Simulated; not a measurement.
# A hop: V_Br in LaBr₃

A Br vacancy in LaBr₃ (P6₃/m), in a supercell of 72 atoms with charge +1. A path for a Br atom between two relaxed sites was found by the nudged elastic band method with five images, the highest of which climbs to the saddle (PBEsol). Points are images; the line only guides the eye.

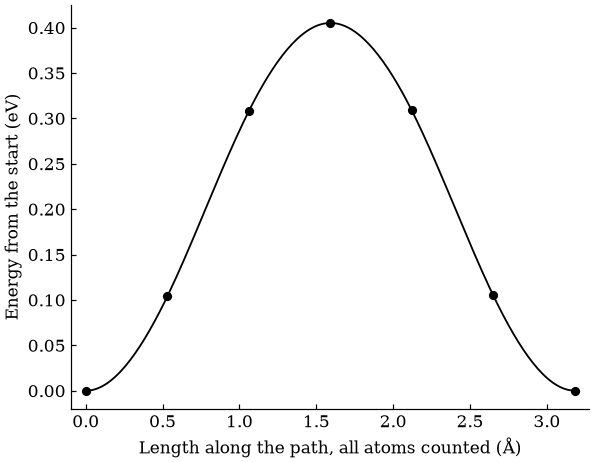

The barrier is 0.41 eV, the same both ways to within 0.01 eV. At the highest image the moving Br atom is 2.90 Å from its nearest neighbour, a La atom, against 3.04 Å at the start. With an assumed attempt frequency of 10¹³ per second, that means about 4.0 × 10⁹ hops per second at 600 K. No image-charge correction is applied; it largely cancels along a path at fixed charge. The host's structure is taken as given; whether LaBr₃ has it at room conditions isn't tested.

Unless a measurement is named, the values are calculated.

Cost of the run (nudged elastic band, PBEsol, La18Br53, 71 atoms, charge +1, k-mesh 1×1×1, cutoff 420 eV): 11 min of wall time on 4 threads of Intel Xeon 6975P-C (Granite Rapids), shared host.
